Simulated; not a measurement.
# Structure of LaTe₂

LaTe₂ (space group P4/nmm, No. 129); a = 4.461 Å and c = 9.036 Å. This is the relaxed structure, by LDA.

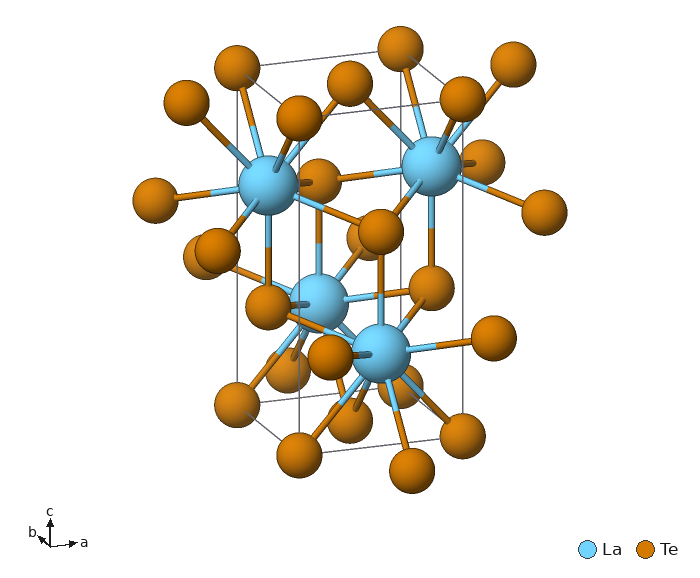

The frame is the conventional cell. Atoms beyond the cell are drawn where they complete the neighbours of those inside.

Each La has nine Te neighbours, 3.26–3.33 Å away. The bonds link all atoms into one three-dimensional net.

The conventional cell holds 2 formula units in 179.8 Å³, which makes a density of 7.28 g/cm³.

Cost of the run (cell relaxation, LDA, LaTe2, 6 atoms, k-mesh 8×8×4, cutoff 420 eV): 30 s of wall time on 8 threads of Arm Neoverse V1, shared host.
